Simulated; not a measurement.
# SnS: biaxial against axial strain

The task, for SnS: strain the cell in the xy plane and along z independently.

Program: an electronic-structure code. Level of theory: DFT LDA, scalar-relativistic, plane waves, PAW. These are calculated values, not measurements.

**1. Starting point**

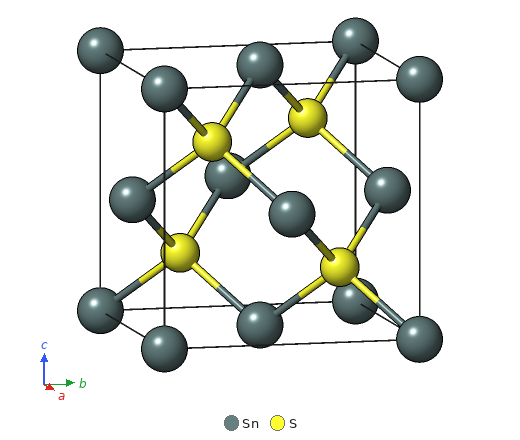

The starting structure, seen slightly off an axis (tin teal, sulfur yellow). Atoms on the faces are drawn again on the opposite ones. The cell drawn here is the conventional one.

Coordinates:

```cif
data_structure
_symmetry_space_group_name_H-M 'F-43m'
_symmetry_Int_Tables_number 216
_cell_length_a 6.5303
_cell_length_b 6.5303
_cell_length_c 6.5303
_cell_angle_alpha 90.000
_cell_angle_beta 90.000
_cell_angle_gamma 90.000
_cell_volume 278.48
loop_
_atom_site_label
_atom_site_type_symbol
_atom_site_symmetry_multiplicity
_atom_site_Wyckoff_symbol
_atom_site_fract_x
_atom_site_fract_y
_atom_site_fract_z
_atom_site_occupancy
Sn1 Sn 4 a 0.00000 0.00000 0.00000 1
S1 S 4 c 0.25000 0.25000 0.25000 1
```

The structure comes from the Materials Project (structure only).

**2. Quick check of gap, pressure and forces**

The input, input.yaml:

```yaml
crystal:
  lattice:
    - [0.0, 3.265142, 3.265142]
    - [3.265142, 0.0, 3.265142]
    - [3.265142, 3.265142, 0.0]
  atoms:
    - { symbol: Sn, position: [0.0, 0.0, 0.0] }
    - { symbol: S, position: [0.75, 0.75, 0.75] }
basis:
  ecutwfc: 420
kpoints:
  mp_grid: { grid: [6, 6, 6] }
hamiltonian:
  xc: lda
scf:
  occupations: { method: gaussian, width: 0.1 }
output:
  forces: true
  stress: true
  eigenvalues: true
```

The log of the run (excerpt; [...] marks lines left out):

```text
Warning: RAYON_NUM_THREADS=1 ignored (pool sized by the plan → 1); use --threads N
[...]
Pseudopotentials: kind: paw
Pseudopotential: Sn, paw, valence charge 14, recommended cutoff 420 eV (normal), Sn.paw
Pseudopotential: S, paw, valence charge 6, recommended cutoff 420 eV (normal), S.paw
Functional definition: SPW92
[...]
Crystal: 2 atoms, lattice volume = 69.620 Å³
Basis set: ecut = 420 eV, 1363 PW (Γ)
Bands: 14, of which v1, the nominal top of the filled ones, is band 10 counted from 1 (9 counted from 0)
Symmetry: 24 space group operations
Space group: F-43m (ITA 216), of the structure as read, at distance tolerance 4.1e-5 Å
k-points: 16 of 216 (time reversal used)
[...]
SCF iter   1: F=—  HF=-6749.163386 eV  |F-HF|=—  |Δ(HF+E_count)|=         —  Δρ=4.30e-3  dr2=1.08e-2  ethr=1.77e-3  ⟨swp⟩=5.7  Hψ=1295  notcnv=0
[...]
SCF iter   6: F=-6749.158185 eV  HF=-6749.158185 eV  |F-HF|=4.87e-9  |Δ(HF+E_count)|=   7.45e-7  Δρ=8.65e-6  dr2=5.21e-8  ethr=5.00e-10  ⟨swp⟩=4.4  Hψ=1134  notcnv=0
[...]
SCF converged after 6 iterations
Free energy (F): -6749.158185 eV
[...]
E sigma→0 (E₀):  -6749.157639 eV
Entropy (-TS):   -0.001092 eV (-0.546 meV/atom)
Fermi energy:    4.480275 eV
[...]
--- Forces (eV/Å), atoms counted from 1 ---
  atom   1  Sn     0.00000000    -0.00000000     0.00000000
  atom   2  S     -0.00000000     0.00000000     0.00000000
[...]
--- Stress (GPa, compression-positive) ---
       -2.888700      -0.000000      -0.000000
        0.000000      -2.888700       0.000000
       -0.000000       0.000000      -2.888700
  P = ⅓ Tr σ = -2.8887 GPa (-28.887 kbar)
--- Band table (eV; the first three rows and the last of 16) ---
  k-point 0: bands = ["-17.0355", "-17.0355", "-17.0355", "-17.0200", "-17.0200", "-8.4126", "-0.6012", "2.1712", "2.1712", "2.1712", "6.2458", "6.2458", "6.2458", "9.6550"]
[...]
```

Wall time 1.7 s (1 thread of an Arm CPU, shared host); peak memory 0.27 GiB.

No relaxation comes first: the listed cell is the starting point.

**3. The reference: the undisturbed cell on the scan's mesh**

input.yaml: that of step 2 with these lines changed.

```diff
@@ -11,3 +11,3 @@
 kpoints:
-  mp_grid: { grid: [6, 6, 6] }
+  mp_grid: { grid: [10, 10, 10] }
 hamiltonian:
@@ -15,3 +15,3 @@
 scf:
-  occupations: { method: gaussian, width: 0.1 }
+  occupations: { method: gaussian, width: 0.03 }
 output:
```

The log of the run (excerpt; [...] marks lines left out):

```text
Warning: RAYON_NUM_THREADS=1 ignored (pool sized by the plan → 1); use --threads N
[...]
Pseudopotentials: kind: paw
Pseudopotential: Sn, paw, valence charge 14, recommended cutoff 420 eV (normal), Sn.paw
Pseudopotential: S, paw, valence charge 6, recommended cutoff 420 eV (normal), S.paw
Functional definition: SPW92
[...]
Crystal: 2 atoms, lattice volume = 69.620 Å³
Basis set: ecut = 420 eV, 1363 PW (Γ)
Bands: 14, of which v1, the nominal top of the filled ones, is band 10 counted from 1 (9 counted from 0)
Symmetry: 24 space group operations
Space group: F-43m (ITA 216), of the structure as read, at distance tolerance 4.1e-5 Å
k-points: 47 of 1000 (time reversal used)
[...]
SCF iter   1: F=—  HF=-6749.162839 eV  |F-HF|=—  |Δ(HF+E_count)|=         —  Δρ=4.25e-3  dr2=9.84e-3  ethr=1.77e-3  ⟨swp⟩=6.3  Hψ=4075  notcnv=0
[...]
SCF iter   6: F=-6749.157897 eV  HF=-6749.157897 eV  |F-HF|=1.20e-8  |Δ(HF+E_count)|=   1.60e-6  Δρ=7.33e-6  dr2=4.84e-8  ethr=5.00e-10  ⟨swp⟩=5.1  Hψ=3807  notcnv=0
[...]
SCF converged after 6 iterations
Free energy (F): -6749.157897 eV
[...]
E sigma→0 (E₀):  -6749.157892 eV
Entropy (-TS):   -0.000009 eV (-0.005 meV/atom)
Fermi energy:    4.507404 eV
[...]
--- Forces (eV/Å), atoms counted from 1 ---
  atom   1  Sn     0.00000000     0.00000000    -0.00000000
  atom   2  S     -0.00000000     0.00000000     0.00000000
[...]
--- Stress (GPa, compression-positive) ---
       -2.860970       0.000000      -0.000000
        0.000000      -2.860970       0.000000
       -0.000000       0.000000      -2.860970
  P = ⅓ Tr σ = -2.8610 GPa (-28.610 kbar)
--- Band table (eV; the first three rows and the last of 47) ---
  k-point 0: bands = ["-17.0343", "-17.0343", "-17.0343", "-17.0189", "-17.0189", "-8.4088", "-0.5998", "2.1749", "2.1749", "2.1749", "6.2466", "6.2466", "6.2466", "9.6558"]
[...]
```

Run time: 4.7 s. Hardware: 1 thread of an Arm CPU, shared host; peak memory 0.32 GiB.

The reference gives a free energy of -6749.1579 eV, pressure -2.86 GPa, largest force 0.000 eV/Å and gap on the mesh 0.11 eV.

**4. Setting up biaxial against axial strain**

The cell is strained by p along both x and y and by q along z, with fractional coordinates fixed.

**5. p = -0.080, q = -0.080**

input.yaml: that of step 3 with these lines changed.

```diff
@@ -2,5 +2,5 @@
   lattice:
-    - [0.0, 3.265142, 3.265142]
-    - [3.265142, 0.0, 3.265142]
-    - [3.265142, 3.265142, 0.0]
+    - [0.0, 3.00393064, 3.00393064]
+    - [3.00393064, 0.0, 3.00393064]
+    - [3.00393064, 3.00393064, 0.0]
   atoms:
```

The log of the run (excerpt; [...] marks lines left out):

```text
Warning: RAYON_NUM_THREADS=1 ignored (pool sized by the plan → 1); use --threads N
[...]
Pseudopotentials: kind: paw
Pseudopotential: Sn, paw, valence charge 14, recommended cutoff 420 eV (normal), Sn.paw
Pseudopotential: S, paw, valence charge 6, recommended cutoff 420 eV (normal), S.paw
Functional definition: SPW92
[...]
Crystal: 2 atoms, lattice volume = 54.213 Å³
Basis set: ecut = 420 eV, 1067 PW (Γ)
Bands: 14, of which v1, the nominal top of the filled ones, is band 10 counted from 1 (9 counted from 0)
Symmetry: 24 space group operations
Space group: F-43m (ITA 216), of the structure as read, at distance tolerance 3.8e-5 Å
k-points: 47 of 1000 (time reversal used)
[...]
SCF iter   1: F=—  HF=-6749.002684 eV  |F-HF|=—  |Δ(HF+E_count)|=         —  Δρ=7.25e-3  dr2=3.40e-2  ethr=1.77e-3  ⟨swp⟩=6.0  Hψ=4180  notcnv=0
[...]
SCF iter   6: F=-6748.990342 eV  HF=-6748.990342 eV  |F-HF|=1.48e-8  |Δ(HF+E_count)|=   4.79e-7  Δρ=8.44e-6  dr2=3.56e-8  ethr=5.00e-10  ⟨swp⟩=7.3  Hψ=3485  notcnv=0
[...]
SCF converged after 6 iterations
Free energy (F): -6748.990342 eV
[...]
E sigma→0 (E₀):  -6748.990122 eV
Entropy (-TS):   -0.000438 eV (-0.219 meV/atom)
Fermi energy:    7.433875 eV
[...]
--- Forces (eV/Å), atoms counted from 1 ---
  atom   1  Sn     0.00000000    -0.00000000     0.00000000
  atom   2  S     -0.00000000     0.00000000     0.00000000
[...]
--- Stress (GPa, compression-positive) ---
        8.054246      -0.000000      -0.000000
       -0.000000       8.054246       0.000000
       -0.000000       0.000000       8.054246
  P = ⅓ Tr σ = 8.0542 GPa (80.542 kbar)
--- Band table (eV; the first three rows and the last of 47) ---
  k-point 0: bands = ["-14.2846", "-14.2846", "-14.2846", "-14.2326", "-14.2326", "-7.2535", "2.9943", "4.2035", "4.2035", "4.2035", "9.0356", "9.0356", "9.0356", "13.1411"]
[...]
```

Run time: 3.2 s. Hardware: 1 thread of an Arm CPU, shared host; peak memory 0.31 GiB.

**6. At p = -0.080, q = 0.000**

input.yaml: that of step 5 with these lines changed.

```diff
@@ -2,4 +2,4 @@
   lattice:
-    - [0.0, 3.00393064, 3.00393064]
-    - [3.00393064, 0.0, 3.00393064]
+    - [0.0, 3.00393064, 3.265142]
+    - [3.00393064, 0.0, 3.265142]
     - [3.00393064, 3.00393064, 0.0]
```

The log of the run (excerpt; [...] marks lines left out):

```text
Warning: RAYON_NUM_THREADS=1 ignored (pool sized by the plan → 1); use --threads N
[...]
Pseudopotentials: kind: paw
Pseudopotential: Sn, paw, valence charge 14, recommended cutoff 420 eV (normal), Sn.paw
Pseudopotential: S, paw, valence charge 6, recommended cutoff 420 eV (normal), S.paw
Functional definition: SPW92
[...]
Crystal: 2 atoms, lattice volume = 58.927 Å³
Basis set: ecut = 420 eV, 1155 PW (Γ)
Bands: 14, of which v1, the nominal top of the filled ones, is band 10 counted from 1 (9 counted from 0)
Symmetry: 8 space group operations
Space group: I-4m2 (ITA 119), of the structure as read, at distance tolerance 3.9e-5 Å
k-points: 102 of 1000 (time reversal used)
[...]
SCF iter   1: F=—  HF=-6749.185732 eV  |F-HF|=—  |Δ(HF+E_count)|=         —  Δρ=6.21e-3  dr2=2.81e-2  ethr=1.77e-3  ⟨swp⟩=6.2  Hψ=8990  notcnv=0
[...]
SCF iter   6: F=-6749.175508 eV  HF=-6749.175508 eV  |F-HF|=2.59e-9  |Δ(HF+E_count)|=   8.39e-8  Δρ=4.32e-6  dr2=1.12e-8  ethr=5.00e-10  ⟨swp⟩=6.1  Hψ=7087  notcnv=0
[...]
SCF converged after 6 iterations
Free energy (F): -6749.175508 eV
[...]
E sigma→0 (E₀):  -6749.175250 eV
Entropy (-TS):   -0.000516 eV (-0.258 meV/atom)
Fermi energy:    6.413899 eV
[...]
--- Forces (eV/Å), atoms counted from 1 ---
  atom   1  Sn    -0.00000000     0.00000000    -0.00000000
  atom   2  S      0.00000000    -0.00000000     0.00000000
[...]
--- Stress (GPa, compression-positive) ---
        2.584593       0.000000      -0.000000
        0.000000       2.584593      -0.000000
       -0.000000      -0.000000       4.137743
  P = ⅓ Tr σ = 3.1023 GPa (31.023 kbar)
--- Band table (eV; the first three rows and the last of 102) ---
  k-point 0: bands = ["-15.2445", "-15.2418", "-15.2418", "-15.2114", "-15.2040", "-7.6387", "1.6678", "3.2225", "3.5974", "3.5974", "8.0202", "8.0202", "8.2117", "11.8644"]
[...]
```

Run time: 7.2 s. Hardware: 1 thread of an Arm CPU, shared host; peak memory 0.36 GiB.

**7. At p = -0.080, q = 0.080**

input.yaml: that of step 6 with these lines changed.

```diff
@@ -2,4 +2,4 @@
   lattice:
-    - [0.0, 3.00393064, 3.265142]
-    - [3.00393064, 0.0, 3.265142]
+    - [0.0, 3.00393064, 3.52635336]
+    - [3.00393064, 0.0, 3.52635336]
     - [3.00393064, 3.00393064, 0.0]
```

The log of the run (excerpt; [...] marks lines left out):

```text
[...]
SCF converged after 6 iterations
Free energy (F): -6749.226302 eV
[...]
E sigma→0 (E₀):  -6749.226213 eV
Entropy (-TS):   -0.000177 eV (-0.089 meV/atom)
Fermi energy:    5.505372 eV
[...]
--- Forces (eV/Å), atoms counted from 1 ---
  atom   1  Sn    -0.00000000     0.00000000    -0.00000000
  atom   2  S      0.00000000     0.00000000     0.00000000
[...]
--- Stress (GPa, compression-positive) ---
       -1.227488       0.000000      -0.000000
        0.000000      -1.227488      -0.000000
       -0.000000      -0.000000      -0.764951
  P = ⅓ Tr σ = -1.0733 GPa (-10.733 kbar)
--- Band table (eV; the first three rows and the last of 102) ---
  k-point 0: bands = ["-16.1432", "-16.1292", "-16.1292", "-16.1121", "-16.1116", "-7.9690", "0.4486", "2.3710", "3.0974", "3.0974", "7.1603", "7.1603", "7.5459", "10.7562"]
[...]
```

Wall time 7.5 s (1 thread of an Arm CPU, shared host); peak memory 0.38 GiB.

**8. p = 0.000, q = -0.080**

input.yaml: that of step 7 with these lines changed.

```diff
@@ -2,5 +2,5 @@
   lattice:
-    - [0.0, 3.00393064, 3.52635336]
-    - [3.00393064, 0.0, 3.52635336]
-    - [3.00393064, 3.00393064, 0.0]
+    - [0.0, 3.265142, 3.00393064]
+    - [3.265142, 0.0, 3.00393064]
+    - [3.265142, 3.265142, 0.0]
   atoms:
```

The log of the run (excerpt; [...] marks lines left out):

```text
Warning: RAYON_NUM_THREADS=1 ignored (pool sized by the plan → 1); use --threads N
[...]
Pseudopotentials: kind: paw
Pseudopotential: Sn, paw, valence charge 14, recommended cutoff 420 eV (normal), Sn.paw
Pseudopotential: S, paw, valence charge 6, recommended cutoff 420 eV (normal), S.paw
Functional definition: SPW92
[...]
Crystal: 2 atoms, lattice volume = 64.051 Å³
Basis set: ecut = 420 eV, 1259 PW (Γ)
Bands: 14, of which v1, the nominal top of the filled ones, is band 10 counted from 1 (9 counted from 0)
Symmetry: 8 space group operations
Space group: I-4m2 (ITA 119), of the structure as read, at distance tolerance 4.0e-5 Å
k-points: 102 of 1000 (time reversal used)
[...]
SCF iter   1: F=—  HF=-6749.225151 eV  |F-HF|=—  |Δ(HF+E_count)|=         —  Δρ=5.07e-3  dr2=1.62e-2  ethr=1.77e-3  ⟨swp⟩=6.3  Hψ=8878  notcnv=0
[...]
SCF iter   7: F=-6749.218169 eV  HF=-6749.218169 eV  |F-HF|=1.06e-8  |Δ(HF+E_count)|=   3.26e-8  Δρ=8.05e-6  dr2=3.34e-8  ethr=5.00e-10  ⟨swp⟩=6.1  Hψ=6942  notcnv=0
[...]
SCF converged after 7 iterations
Free energy (F): -6749.218169 eV
[...]
E sigma→0 (E₀):  -6749.218106 eV
Entropy (-TS):   -0.000126 eV (-0.063 meV/atom)
Fermi energy:    5.426565 eV
[...]
--- Forces (eV/Å), atoms counted from 1 ---
  atom   1  Sn     0.00000000     0.00000000    -0.00000000
  atom   2  S     -0.00000000    -0.00000000    -0.00000000
[...]
--- Stress (GPa, compression-positive) ---
       -0.207666       0.000000       0.000000
        0.000000      -0.207666       0.000000
       -0.000000       0.000000      -0.758954
  P = ⅓ Tr σ = -0.3914 GPa (-3.914 kbar)
--- Band table (eV; the first three rows and the last of 102) ---
  k-point 0: bands = ["-16.1614", "-16.1614", "-16.1566", "-16.1365", "-16.1363", "-8.0231", "0.4797", "2.7037", "2.7037", "2.9903", "7.0174", "7.2195", "7.2195", "10.7231"]
[...]
```

Run time: 8.7 s. Hardware: 1 thread of an Arm CPU, shared host; peak memory 0.37 GiB.

**9. Point p = 0.000, q = 0.080**

input.yaml: that of step 8 with these lines changed.

```diff
@@ -2,4 +2,4 @@
   lattice:
-    - [0.0, 3.265142, 3.00393064]
-    - [3.265142, 0.0, 3.00393064]
+    - [0.0, 3.265142, 3.52635336]
+    - [3.265142, 0.0, 3.52635336]
     - [3.265142, 3.265142, 0.0]
```

The log of the run (excerpt; [...] marks lines left out):

```text
[...]
SCF converged after 6 iterations
Free energy (F): -6749.012439 eV
[...]
E sigma→0 (E₀):  -6749.012439 eV
Entropy (-TS):   -0.000000 eV (-0.000 meV/atom)
Fermi energy:    3.777024 eV
[...]
--- Forces (eV/Å), atoms counted from 1 ---
  atom   1  Sn     0.00000000     0.00000000     0.00000000
  atom   2  S     -0.00000000     0.00000000    -0.00000000
[...]
--- Stress (GPa, compression-positive) ---
       -4.650574       0.000000       0.000000
        0.000000      -4.650574       0.000000
       -0.000000       0.000000      -5.508385
  P = ⅓ Tr σ = -4.9365 GPa (-49.365 kbar)
--- Band table (eV; the first three rows and the last of 102) ---
  k-point 0: bands = ["-17.8432", "-17.8318", "-17.8315", "-17.8315", "-17.8208", "-8.7483", "-1.5838", "1.4520", "1.7313", "1.7313", "5.4249", "5.4249", "5.6245", "8.7494"]
[...]
```

Wall time 10 s (1 thread of an Arm CPU, shared host); peak memory 0.41 GiB.

**10. p = 0.080, q = -0.080**

input.yaml: that of step 9 with these lines changed.

```diff
@@ -2,5 +2,5 @@
   lattice:
-    - [0.0, 3.265142, 3.52635336]
-    - [3.265142, 0.0, 3.52635336]
-    - [3.265142, 3.265142, 0.0]
+    - [0.0, 3.52635336, 3.00393064]
+    - [3.52635336, 0.0, 3.00393064]
+    - [3.52635336, 3.52635336, 0.0]
   atoms:
```

The log of the run (excerpt; [...] marks lines left out):

```text
Warning: RAYON_NUM_THREADS=1 ignored (pool sized by the plan → 1); use --threads N
[...]
Pseudopotentials: kind: paw
Pseudopotential: Sn, paw, valence charge 14, recommended cutoff 420 eV (normal), Sn.paw
Pseudopotential: S, paw, valence charge 6, recommended cutoff 420 eV (normal), S.paw
Functional definition: SPW92
[...]
Crystal: 2 atoms, lattice volume = 74.709 Å³
Basis set: ecut = 420 eV, 1447 PW (Γ)
Bands: 14, of which v1, the nominal top of the filled ones, is band 10 counted from 1 (9 counted from 0)
Symmetry: 8 space group operations
Space group: I-4m2 (ITA 119), of the structure as read, at distance tolerance 4.2e-5 Å
k-points: 102 of 1000 (time reversal used)
[...]
SCF iter   1: F=—  HF=-6749.007906 eV  |F-HF|=—  |Δ(HF+E_count)|=         —  Δρ=4.05e-3  dr2=9.03e-3  ethr=1.77e-3  ⟨swp⟩=6.3  Hψ=8891  notcnv=0
[...]
SCF iter   6: F=-6749.003180 eV  HF=-6749.003180 eV  |F-HF|=1.50e-8  |Δ(HF+E_count)|=   2.03e-6  Δρ=7.22e-6  dr2=4.96e-8  ethr=5.00e-10  ⟨swp⟩=5.0  Hψ=7840  notcnv=0
[...]
SCF converged after 6 iterations
Free energy (F): -6749.003180 eV
[...]
E sigma→0 (E₀):  -6749.003151 eV
Entropy (-TS):   -0.000058 eV (-0.029 meV/atom)
Fermi energy:    3.858026 eV
[...]
--- Forces (eV/Å), atoms counted from 1 ---
  atom   1  Sn     0.00000000     0.00000000     0.00000000
  atom   2  S     -0.00000000     0.00000000     0.00000000
[...]
--- Stress (GPa, compression-positive) ---
       -5.664306       0.000000       0.000000
       -0.000000      -5.664306       0.000000
        0.000000       0.000000      -4.350871
  P = ⅓ Tr σ = -5.2265 GPa (-52.265 kbar)
--- Band table (eV; the first three rows and the last of 102) ---
  k-point 0: bands = ["-17.8145", "-17.8145", "-17.8102", "-17.7924", "-17.7875", "-8.6891", "-1.5752", "1.5471", "1.5471", "1.9888", "5.3411", "5.7458", "5.7458", "8.8413"]
[...]
```

Run time: 9.9 s. Hardware: 1 thread of an Arm CPU, shared host; peak memory 0.4 GiB.

**11. p = 0.080, q = 0.000**

input.yaml: that of step 10 with these lines changed.

```diff
@@ -2,4 +2,4 @@
   lattice:
-    - [0.0, 3.52635336, 3.00393064]
-    - [3.52635336, 0.0, 3.00393064]
+    - [0.0, 3.52635336, 3.265142]
+    - [3.52635336, 0.0, 3.265142]
     - [3.52635336, 3.52635336, 0.0]
```

The log of the run (excerpt; [...] marks lines left out):

```text
[...]
SCF converged after 7 iterations
Free energy (F): -6748.802517 eV
[...]
E sigma→0 (E₀):  -6748.802517 eV
Fermi energy:    3.069838 eV
[...]
--- Forces (eV/Å), atoms counted from 1 ---
  atom   1  Sn     0.00000000     0.00000000    -0.00000000
  atom   2  S     -0.00000000    -0.00000000     0.00000000
[...]
--- Stress (GPa, compression-positive) ---
       -6.533539      -0.000000       0.000000
       -0.000000      -6.533539       0.000000
       -0.000000       0.000000      -5.587377
  P = ⅓ Tr σ = -6.2182 GPa (-62.182 kbar)
--- Band table (eV; the first three rows and the last of 102) ---
  k-point 0: bands = ["-18.5917", "-18.5917", "-18.5893", "-18.5795", "-18.5763", "-9.0865", "-2.4663", "1.0647", "1.0647", "1.2864", "4.6264", "4.8238", "4.8238", "7.9120"]
[...]
```

It took 13 s on 1 thread of an Arm CPU, shared host; peak memory 0.41 GiB.

**12. At p = 0.080, q = 0.080**

input.yaml: that of step 11 with these lines changed.

```diff
@@ -2,4 +2,4 @@
   lattice:
-    - [0.0, 3.52635336, 3.265142]
-    - [3.52635336, 0.0, 3.265142]
+    - [0.0, 3.52635336, 3.52635336]
+    - [3.52635336, 0.0, 3.52635336]
     - [3.52635336, 3.52635336, 0.0]
```

The log of the run (excerpt; [...] marks lines left out):

```text
[...]
SCF converged after 7 iterations
Free energy (F): -6748.548709 eV
[...]
E sigma→0 (E₀):  -6748.548709 eV
Fermi energy:    2.418660 eV
[...]
--- Forces (eV/Å), atoms counted from 1 ---
  atom   1  Sn     0.00000000    -0.00000000    -0.00000000
  atom   2  S     -0.00000000    -0.00000000     0.00000000
[...]
--- Stress (GPa, compression-positive) ---
       -6.934033       0.000000      -0.000000
        0.000000      -6.934033       0.000000
       -0.000000       0.000000      -6.934033
  P = ⅓ Tr σ = -6.9340 GPa (-69.340 kbar)
--- Band table (eV; the first three rows and the last of 47) ---
  k-point 0: bands = ["-19.2923", "-19.2923", "-19.2923", "-19.2904", "-19.2904", "-9.4210", "-3.2662", "0.6745", "0.6745", "0.6745", "4.0515", "4.0515", "4.0515", "7.1330"]
[...]
```

It took 6.1 s on 1 thread of an Arm CPU, shared host; peak memory 0.34 GiB.

**13. Point p = -0.080, q = -0.040**

input.yaml: that of step 12 with these lines changed.

```diff
@@ -2,5 +2,5 @@
   lattice:
-    - [0.0, 3.52635336, 3.52635336]
-    - [3.52635336, 0.0, 3.52635336]
-    - [3.52635336, 3.52635336, 0.0]
+    - [0.0, 3.00393064, 3.13453632]
+    - [3.00393064, 0.0, 3.13453632]
+    - [3.00393064, 3.00393064, 0.0]
   atoms:
```

The log of the run (excerpt; [...] marks lines left out):

```text
Warning: RAYON_NUM_THREADS=1 ignored (pool sized by the plan → 1); use --threads N
[...]
Pseudopotentials: kind: paw
Pseudopotential: Sn, paw, valence charge 14, recommended cutoff 420 eV (normal), Sn.paw
Pseudopotential: S, paw, valence charge 6, recommended cutoff 420 eV (normal), S.paw
Functional definition: SPW92
[...]
Crystal: 2 atoms, lattice volume = 56.570 Å³
Basis set: ecut = 420 eV, 1115 PW (Γ)
Bands: 14, of which v1, the nominal top of the filled ones, is band 10 counted from 1 (9 counted from 0)
Symmetry: 8 space group operations
Space group: I-4m2 (ITA 119), of the structure as read, at distance tolerance 3.8e-5 Å
k-points: 102 of 1000 (time reversal used)
[...]
SCF iter   1: F=—  HF=-6749.107604 eV  |F-HF|=—  |Δ(HF+E_count)|=         —  Δρ=6.67e-3  dr2=3.03e-2  ethr=1.77e-3  ⟨swp⟩=6.1  Hψ=9052  notcnv=0
[...]
SCF iter   6: F=-6749.096758 eV  HF=-6749.096758 eV  |F-HF|=4.20e-10  |Δ(HF+E_count)|=   3.40e-8  Δρ=2.25e-6  dr2=2.11e-9  ethr=5.00e-10  ⟨swp⟩=6.0  Hψ=6565  notcnv=0
[...]
SCF converged after 6 iterations
Free energy (F): -6749.096758 eV
[...]
E sigma→0 (E₀):  -6749.096541 eV
Entropy (-TS):   -0.000435 eV (-0.217 meV/atom)
Fermi energy:    6.900600 eV
[...]
--- Forces (eV/Å), atoms counted from 1 ---
  atom   1  Sn    -0.00000000    -0.00000000    -0.00000000
  atom   2  S      0.00000000     0.00000000     0.00000000
[...]
--- Stress (GPa, compression-positive) ---
        5.147578      -0.000000      -0.000000
        0.000000       5.147578      -0.000000
       -0.000000      -0.000000       6.453049
  P = ⅓ Tr σ = 5.5827 GPa (55.827 kbar)
--- Band table (eV; the first three rows and the last of 102) ---
  k-point 0: bands = ["-14.7708", "-14.7708", "-14.7696", "-14.7313", "-14.7235", "-7.4490", "2.3194", "3.7013", "3.8908", "3.8908", "8.5072", "8.5072", "8.6001", "12.4809"]
[...]
```

Wall time 6.9 s (1 thread of an Arm CPU, shared host); peak memory 0.35 GiB.

(Continued in part 2 of 2.)
